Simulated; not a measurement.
Run report: InSb, geometry relaxation (part 1 of 2)

InSb (P1, 2 atoms in the cell), computed with DFT PBE, scalar-relativistic, plane waves, PAW, no spin polarisation.

The structure derives from a Materials Project entry. It belongs to a series of runs on one base structure; here: all atoms moved at random, sigma 0.02 A a component, cell strained at random, sigma 0.06; relaxed back. Figures and captions count atoms from 1; the log counts them from 0 in places.

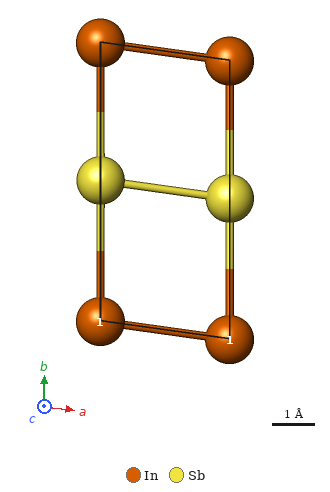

*The starting structure (ball-and-stick view of the cell of the calculation, along the c axis; atoms are numbered from 1 in the order of the input).*

Near neighbours in the crystal (not all of them lie inside the picture): In has 4 In at 3.11 to 3.19 Å and 2 Sb at 3.30 to 3.39 Å; Sb has 2 In at 3.30 to 3.39 Å and 4 Sb at 3.11 to 3.19 Å.

**Results in brief**

- outcome: converged
- space group (tolerance 0.01 Å): P1 (1) → Pmm2 (25)
- electrons treated: 28
- free energy: −12082.2445 eV
- Fermi energy: 9.231 eV
- gap on the k-point mesh: none (metallic)
- pressure: 0.00 GPa
- final volume: 59.30 Å³
- largest force (length of the vector) at the end: 0.001 eV/Å
- final cell: a = 3.086 Å, b = 6.227 Å, c = 3.086 Å, α = 90.04°, β = 89.94°, γ = 90.05°
- hardware: 1 thread of Intel Xeon (Sapphire Rapids), 32 GiB of memory available, shared host
- wall time: 5 min
- peak memory: 0.87 GiB

**Input**
```yaml
crystal:
  lattice:
    - [3.1664973837, -0.2262915972, -0.2857580338]
    - [-0.4563737405, 6.6801187829, 0.0292216388]
    - [-0.285732546, 0.0144881726, 3.1016723808]
  atoms:
    - { symbol: In, position: [-0.000865693, -0.0033774516, 0.1235433137] }
    - { symbol: Sb, position: [0.000865693, 0.5033774516, 0.1264566863] }
basis:
  ecutwfc: 420
kpoints:
  mp_grid: { grid: [12, 6, 12] }
hamiltonian:
  xc: pbe
scf:
  occupations: { method: gaussian, width: 0.15 }
output:
  forces: true
  stress: true
  eigenvalues: true
relax:
  adjacent_minimum: "off"
  f_tol: 0.01
  max_steps: 80
  cell: { stress_tol: 0.1 }
```

Run as:
```bash
dft run input.yaml --threads 1 --pin off --max-ram 2560MiB --backend cpu --events-out ev --progress --plain --runs-dir out
```

**Output**
```
Engine: dft, x86_64-unknown-linux-gnu
Pseudopotentials: kind: paw
Pseudopotential: In, paw, valence charge 13, recommended cutoff 420 eV (normal), In.paw
Pseudopotential: Sb, paw, valence charge 15, recommended cutoff 420 eV (normal), Sb.paw
Functional definition: PBE
  parameter kappa = 0.804
  parameter beta = 0.06672455060314922
  exchange = pbe_x(kappa = kappa, mu = beta*pi^2/3)
  correlation = pbe_c(beta = beta)
Crystal: 2 atoms, lattice volume = 64.745 Å³
Basis set: ecut = 420 eV, 1273 PW (Γ), exchange–correlation on 48×90×48 points (8 copies of the dense FFT grid, shifted against one another)
Bands: 18, of which v1, the nominal top of the filled ones, is band 14 counted from 1 (13 counted from 0)
Symmetry: 1 space group operations
Space group: P1 (ITA 1), of the structure as read, at distance tolerance 4.0e-5 Å
k-points: 436 of 864 (time reversal used)
Non-local potential: In, projectors of the file, l = 0: 2, l = 1: 2, l = 2: 2, l = 3: 2
Non-local potential: Sb, projectors of the file, l = 0: 2, l = 1: 2, l = 2: 2, l = 3: 2
PAW form: soft (Blöchl's): semilocal exchange-correlation on the pseudo side does not see the compensation charge
PAW one-centre angular grid: In, 590 points (default); XC on 64 Gauss nodes
PAW one-centre angular grid: Sb, 590 points (default); XC on 64 Gauss nodes
Initial density: superposition of atomic densities (neutral atoms: chi_scale 0, normalization atom), corrected by the library's trained network
Initial wavefunctions: pseudopotential atomic-orbital guess
Functional: x = pbe(κ = 0.804, μ = 0.2195149727645171), c = pbe(β = 0.06672455060314922)
SCF iter   1: F=—  HF=-12082.106190 eV  |F-HF|=—  |Δ(HF+E_count)|=         —  Δρ=1.87e-3  dr2=5.77e-3  ethr=1.77e-3  ⟨swp⟩=5.6  Hψ=38834  notcnv=0
preconditioner: auto → Kerker (q_TF=auto, 2.373 Å⁻¹)  [metal: Δε(μ)=0.003 eV  Ē_g=13.456 eV  σ=0.150 eV  W_gap=0.01  n_scr=16 (ndim 8)  ℏωp=19.6 eV  f_vac=0.000  D(μ)=1.07/eV (n_scr^D=2)]
SCF iter   2: F=—  HF=-12082.103747 eV  |F-HF|=—  |Δ(HF+E_count)|=   2.44e-3  Δρ=1.14e-3  dr2=2.59e-3  ethr=2.06e-5  ⟨swp⟩=2.3  Hψ=13879  notcnv=0
SCF iter   3: F=—  HF=-12082.103273 eV  |F-HF|=—  |Δ(HF+E_count)|=   4.74e-4  Δρ=6.15e-4  dr2=1.89e-4  ethr=9.26e-6  ⟨swp⟩=2.6  Hψ=11748  notcnv=0
SCF iter   4: F=—  HF=-12082.103189 eV  |F-HF|=—  |Δ(HF+E_count)|=   8.46e-5  Δρ=2.65e-4  dr2=3.81e-5  ethr=6.76e-7  ⟨swp⟩=2.3  Hψ=12072  notcnv=0
SCF iter   5: F=—  HF=-12082.103185 eV  |F-HF|=—  |Δ(HF+E_count)|=   3.49e-6  Δρ=1.50e-4  dr2=1.03e-5  ethr=1.36e-7  ⟨swp⟩=2.0  Hψ=13911  notcnv=0
SCF iter   6: F=—  HF=-12082.103181 eV  |F-HF|=—  |Δ(HF+E_count)|=   4.37e-6  Δρ=6.04e-5  dr2=1.58e-6  ethr=3.67e-8  ⟨swp⟩=3.0  Hψ=16360  notcnv=0
SCF iter   7: F=—  HF=-12082.103180 eV  |F-HF|=—  |Δ(HF+E_count)|=   7.11e-7  Δρ=1.49e-5  dr2=1.09e-7  ethr=5.66e-9  ⟨swp⟩=2.0  Hψ=10933  notcnv=0
SCF iter   8: F=-12082.103180 eV  HF=-12082.103180 eV  |F-HF|=2.98e-10  |Δ(HF+E_count)|=   3.88e-8  Δρ=1.37e-6  dr2=2.75e-9  ethr=3.57e-10  ⟨swp⟩=5.1  Hψ=27862  notcnv=0
SCF 1 converged in 8 iterations: F = -12082.103180 eV  dr2 = 2.75e-9
  greatest PAW one-centre occupation: 0.996 electrons in one spin orbital (limit 2), on the Sb atom at site 1 (counted from 0), in its partial waves of l = 2
relax step   1: F+E_penalty+E_count = -12082.10318024 eV  Δ(F+E_penalty+E_count) = +0.000e0 eV  max|allowed force component| = 1.704e-2 eV/Å  Δτ_max = 0.0000 Å  P = -2.965 GPa  Ω = 64.745 Å³  (8 SCF iters, dr2 threshold 1.00e-7 eV, accepted)
Crystal: 2 atoms, lattice volume = 59.645 Å³
Basis set: ecut = 420 eV, 1157 PW (Γ), exchange–correlation on 48×90×48 points (8 copies of the dense FFT grid, shifted against one another)
Initial density: handed on by an earlier stage of this run
Initial wavefunctions: those handed on with the density
iter 1 solved again at ethr=4.69e-5 eV; its pass at ethr=3.10e-3 eV (dr2=1.31e-2 eV) is discarded
SCF iter   1: F=—  HF=-12082.200137 eV  |F-HF|=—  |Δ(HF+E_count)|=         —  Δρ=2.28e-3  dr2=1.36e-2  ethr=4.69e-5  ⟨swp⟩=2.2  Hψ=50724  notcnv=0
preconditioner: auto → Kerker (q_TF=auto, 2.405 Å⁻¹)  [metal: Δε(μ)=0.010 eV  Ē_g=13.772 eV  σ=0.150 eV  W_gap=0.04  n_scr=14 (ndim 8)  ℏωp=20.4 eV  f_vac=0.000  D(μ)=0.91/eV (n_scr^D=2)]
SCF iter   2: F=—  HF=-12082.198893 eV  |F-HF|=—  |Δ(HF+E_count)|=   1.24e-3  Δρ=1.58e-3  dr2=6.90e-3  ethr=4.69e-5  ⟨swp⟩=1.0  Hψ=7848  notcnv=0
SCF iter   3: F=—  HF=-12082.197625 eV  |F-HF|=—  |Δ(HF+E_count)|=   1.27e-3  Δρ=3.28e-4  dr2=1.49e-4  ethr=2.47e-5  ⟨swp⟩=1.9  Hψ=8564  notcnv=0
SCF iter   4: F=—  HF=-12082.197631 eV  |F-HF|=—  |Δ(HF+E_count)|=   6.55e-6  Δρ=1.40e-4  dr2=1.91e-5  ethr=5.34e-7  ⟨swp⟩=1.9  Hψ=9154  notcnv=0
SCF iter   5: F=—  HF=-12082.197633 eV  |F-HF|=—  |Δ(HF+E_count)|=   1.89e-6  Δρ=2.73e-5  dr2=7.21e-7  ethr=6.82e-8  ⟨swp⟩=2.1  Hψ=10108  notcnv=0
SCF iter   6: F=-12082.197634 eV  HF=-12082.197634 eV  |F-HF|=3.38e-9  |Δ(HF+E_count)|=   2.34e-7  Δρ=6.12e-6  dr2=2.84e-8  ethr=7.14e-10  ⟨swp⟩=6.7  Hψ=37497  notcnv=0
SCF 2 converged in 6 iterations: F = -12082.197634 eV  dr2 = 2.84e-8
relax step   2: F+E_penalty+E_count = -12082.19763351 eV  Δ(F+E_penalty+E_count) = -9.445e-2 eV  max|allowed force component| = 4.623e-2 eV/Å  Δτ_max = 0.0092 Å  P = -0.532 GPa  Ω = 59.645 Å³  energy of the carried Pulay correction = +1.065e-3 eV  (6 SCF iters, dr2 threshold 2.00e-7 eV, accepted)
Crystal: 2 atoms, lattice volume = 57.663 Å³
Basis set: ecut = 420 eV, 1125 PW (Γ), exchange–correlation on 48×90×48 points (8 copies of the dense FFT grid, shifted against one another)
iter 1 solved again at ethr=1.46e-5 eV; its pass at ethr=3.10e-3 eV (dr2=4.08e-3 eV) is discarded
SCF iter   1: F=—  HF=-12082.213365 eV  |F-HF|=—  |Δ(HF+E_count)|=         —  Δρ=2.28e-3  dr2=4.42e-3  ethr=1.46e-5  ⟨swp⟩=2.2  Hψ=52721  notcnv=0
preconditioner: auto → Kerker (q_TF=auto, 2.419 Å⁻¹)  [metal: Δε(μ)=0.013 eV  Ē_g=13.897 eV  σ=0.150 eV  W_gap=0.05  n_scr=16 (ndim 8)  ℏωp=20.7 eV  f_vac=0.000  D(μ)=0.96/eV (n_scr^D=2)]
SCF iter   2: F=—  HF=-12082.212916 eV  |F-HF|=—  |Δ(HF+E_count)|=   4.49e-4  Δρ=1.41e-3  dr2=2.06e-3  ethr=1.46e-5  ⟨swp⟩=1.0  Hψ=7848  notcnv=0
SCF iter   3: F=—  HF=-12082.212620 eV  |F-HF|=—  |Δ(HF+E_count)|=   2.96e-4  Δρ=2.40e-4  dr2=9.04e-5  ethr=7.36e-6  ⟨swp⟩=2.3  Hψ=10040  notcnv=0
SCF iter   4: F=—  HF=-12082.212615 eV  |F-HF|=—  |Δ(HF+E_count)|=   5.19e-6  Δρ=8.39e-5  dr2=8.90e-6  ethr=3.23e-7  ⟨swp⟩=2.1  Hψ=9546  notcnv=0
SCF iter   5: F=—  HF=-12082.212616 eV  |F-HF|=—  |Δ(HF+E_count)|=   5.32e-7  Δρ=2.53e-5  dr2=7.22e-7  ethr=3.18e-8  ⟨swp⟩=2.2  Hψ=9854  notcnv=0
SCF iter   6: F=-12082.212616 eV  HF=-12082.212616 eV  |F-HF|=1.14e-8  |Δ(HF+E_count)|=   3.40e-8  Δρ=7.50e-6  dr2=4.78e-8  ethr=7.14e-10  ⟨swp⟩=6.7  Hψ=36236  notcnv=0
SCF 3 converged in 6 iterations: F = -12082.212616 eV  dr2 = 4.78e-8
relax step   3: F+E_penalty+E_count = -12082.21261555 eV  Δ(F+E_penalty+E_count) = -1.498e-2 eV  max|allowed force component| = 1.358e-1 eV/Å  Δτ_max = 0.0347 Å  P = +0.883 GPa  Ω = 57.663 Å³  energy of the carried Pulay correction = +1.511e-3 eV  (6 SCF iters, dr2 threshold 2.00e-7 eV, accepted)
Crystal: 2 atoms, lattice volume = 58.852 Å³
Basis set: ecut = 420 eV, 1143 PW (Γ), exchange–correlation on 48×90×48 points (8 copies of the dense FFT grid, shifted against one another)
iter 1 solved again at ethr=1.42e-5 eV; its pass at ethr=3.10e-3 eV (dr2=3.98e-3 eV) is discarded
SCF iter   1: F=—  HF=-12082.234695 eV  |F-HF|=—  |Δ(HF+E_count)|=         —  Δρ=1.99e-3  dr2=3.97e-3  ethr=1.42e-5  ⟨swp⟩=1.8  Hψ=54959  notcnv=0
preconditioner: auto → Kerker (q_TF=auto, 2.411 Å⁻¹)  [metal: Δε(μ)=0.007 eV  Ē_g=13.828 eV  σ=0.150 eV  W_gap=0.03  n_scr=16 (ndim 8)  ℏωp=20.5 eV  f_vac=0.000  D(μ)=0.93/eV (n_scr^D=2)]
SCF iter   2: F=—  HF=-12082.234497 eV  |F-HF|=—  |Δ(HF+E_count)|=   1.98e-4  Δρ=1.27e-3  dr2=1.75e-3  ethr=1.42e-5  ⟨swp⟩=1.0  Hψ=7848  notcnv=0
SCF iter   3: F=—  HF=-12082.234380 eV  |F-HF|=—  |Δ(HF+E_count)|=   1.17e-4  Δρ=1.44e-4  dr2=1.65e-5  ethr=6.25e-6  ⟨swp⟩=1.9  Hψ=8453  notcnv=0
SCF iter   4: F=—  HF=-12082.234386 eV  |F-HF|=—  |Δ(HF+E_count)|=   5.86e-6  Δρ=5.52e-5  dr2=2.43e-6  ethr=5.88e-8  ⟨swp⟩=2.1  Hψ=11341  notcnv=0
SCF iter   5: F=—  HF=-12082.234386 eV  |F-HF|=—  |Δ(HF+E_count)|=   5.36e-7  Δρ=1.38e-5  dr2=2.88e-7  ethr=8.69e-9  ⟨swp⟩=2.5  Hψ=11387  notcnv=0
SCF iter   6: F=-12082.234386 eV  HF=-12082.234386 eV  |F-HF|=9.82e-11  |Δ(HF+E_count)|=   4.64e-9  Δρ=4.73e-6  dr2=2.45e-8  ethr=7.14e-10  ⟨swp⟩=5.9  Hψ=33362  notcnv=0
SCF 4 converged in 6 iterations: F = -12082.234386 eV  dr2 = 2.45e-8
relax step   4: F+E_penalty+E_count = -12082.23438630 eV  Δ(F+E_penalty+E_count) = -2.177e-2 eV  max|allowed force component| = 3.100e-2 eV/Å  Δτ_max = 0.0170 Å  P = +0.193 GPa  Ω = 58.852 Å³  energy of the carried Pulay correction = +1.241e-3 eV  (6 SCF iters, dr2 threshold 2.00e-7 eV, accepted)
Crystal: 2 atoms, lattice volume = 59.399 Å³
Basis set: ecut = 420 eV, 1179 PW (Γ), exchange–correlation on 48×90×48 points (8 copies of the dense FFT grid, shifted against one another)
iter 1 solved again at ethr=6.22e-6 eV; its pass at ethr=3.10e-3 eV (dr2=1.74e-3 eV) is discarded
SCF iter   1: F=—  HF=-12082.241640 eV  |F-HF|=—  |Δ(HF+E_count)|=         —  Δρ=1.75e-3  dr2=1.70e-3  ethr=6.22e-6  ⟨swp⟩=2.1  Hψ=57862  notcnv=0
preconditioner: auto → Kerker (q_TF=auto, 2.407 Å⁻¹)  [metal: Δε(μ)=0.028 eV  Ē_g=13.816 eV  σ=0.150 eV  W_gap=0.10  n_scr=16 (ndim 8)  ℏωp=20.4 eV  f_vac=0.000  D(μ)=0.87/eV (n_scr^D=2)]
SCF iter   2: F=—  HF=-12082.241719 eV  |F-HF|=—  |Δ(HF+E_count)|=   7.96e-5  Δρ=1.14e-3  dr2=8.02e-4  ethr=6.08e-6  ⟨swp⟩=1.0  Hψ=7848  notcnv=0
SCF iter   3: F=—  HF=-12082.241792 eV  |F-HF|=—  |Δ(HF+E_count)|=   7.26e-5  Δρ=1.34e-4  dr2=1.68e-5  ethr=2.86e-6  ⟨swp⟩=2.1  Hψ=9260  notcnv=0
SCF iter   4: F=—  HF=-12082.241796 eV  |F-HF|=—  |Δ(HF+E_count)|=   3.95e-6  Δρ=5.12e-5  dr2=2.54e-6  ethr=5.99e-8  ⟨swp⟩=2.3  Hψ=11214  notcnv=0
SCF iter   5: F=—  HF=-12082.241796 eV  |F-HF|=—  |Δ(HF+E_count)|=   6.26e-7  Δρ=1.54e-5  dr2=2.98e-7  ethr=9.07e-9  ⟨swp⟩=2.3  Hψ=10047  notcnv=0
SCF iter   6: F=-12082.241796 eV  HF=-12082.241796 eV  |F-HF|=1.15e-9  |Δ(HF+E_count)|=   5.65e-8  Δρ=4.57e-6  dr2=1.48e-8  ethr=7.14e-10  ⟨swp⟩=5.9  Hψ=34023  notcnv=0
SCF 5 converged in 6 iterations: F = -12082.241796 eV  dr2 = 1.48e-8
relax step   5: F+E_penalty+E_count = -12082.24179644 eV  Δ(F+E_penalty+E_count) = -7.410e-3 eV  max|allowed force component| = 7.691e-3 eV/Å  Δτ_max = 0.0168 Å  P = -0.108 GPa  Ω = 59.399 Å³  energy of the carried Pulay correction = +1.119e-3 eV  (6 SCF iters, dr2 threshold 2.00e-7 eV, accepted)
Crystal: 2 atoms, lattice volume = 59.487 Å³
Basis set: ecut = 420 eV, 1183 PW (Γ), exchange–correlation on 48×90×48 points (8 copies of the dense FFT grid, shifted against one another)
iter 1 solved again at ethr=2.27e-6 eV; its pass at ethr=3.10e-3 eV (dr2=6.35e-4 eV) is discarded
SCF iter   1: F=—  HF=-12082.244580 eV  |F-HF|=—  |Δ(HF+E_count)|=         —  Δρ=8.36e-4  dr2=6.50e-4  ethr=2.27e-6  ⟨swp⟩=1.7  Hψ=52382  notcnv=0
preconditioner: auto → Kerker (q_TF=auto, 2.406 Å⁻¹)  [metal: Δε(μ)=0.002 eV  Ē_g=13.812 eV  σ=0.150 eV  W_gap=0.01  n_scr=16 (ndim 8)  ℏωp=20.4 eV  f_vac=0.000  D(μ)=0.72/eV (n_scr^D=2)]
SCF iter   2: F=—  HF=-12082.244514 eV  |F-HF|=—  |Δ(HF+E_count)|=   6.52e-5  Δρ=5.52e-4  dr2=3.22e-4  ethr=2.27e-6  ⟨swp⟩=1.0  Hψ=7848  notcnv=0
SCF iter   3: F=—  HF=-12082.244450 eV  |F-HF|=—  |Δ(HF+E_count)|=   6.44e-5  Δρ=6.64e-5  dr2=5.89e-6  ethr=1.15e-6  ⟨swp⟩=2.0  Hψ=9157  notcnv=0
SCF iter   4: F=—  HF=-12082.244452 eV  |F-HF|=—  |Δ(HF+E_count)|=   2.10e-6  Δρ=2.72e-5  dr2=7.40e-7  ethr=2.10e-8  ⟨swp⟩=2.8  Hψ=12530  notcnv=0
SCF iter   5: F=-12082.244452 eV  HF=-12082.244452 eV  |F-HF|=2.48e-8  |Δ(HF+E_count)|=   1.76e-7  Δρ=7.49e-6  dr2=8.16e-8  ethr=7.14e-10  ⟨swp⟩=6.4  Hψ=35286  notcnv=0
SCF 6 converged in 5 iterations: F = -12082.244452 eV  dr2 = 8.16e-8
relax step   6: F+E_penalty+E_count = -12082.24445238 eV  Δ(F+E_penalty+E_count) = -2.656e-3 eV  max|allowed force component| = 1.195e-3 eV/Å  Δτ_max = 0.0110 Å  P = -0.103 GPa  Ω = 59.487 Å³  energy of the carried Pulay correction = +1.100e-3 eV  (5 SCF iters, dr2 threshold 2.00e-7 eV, accepted)
Crystal: 2 atoms, lattice volume = 59.301 Å³
Basis set: ecut = 420 eV, 1181 PW (Γ), exchange–correlation on 48×90×48 points (8 copies of the dense FFT grid, shifted against one another)
iter 1 solved again at ethr=5.81e-7 eV; its pass at ethr=3.10e-3 eV (dr2=1.63e-4 eV) is discarded
```
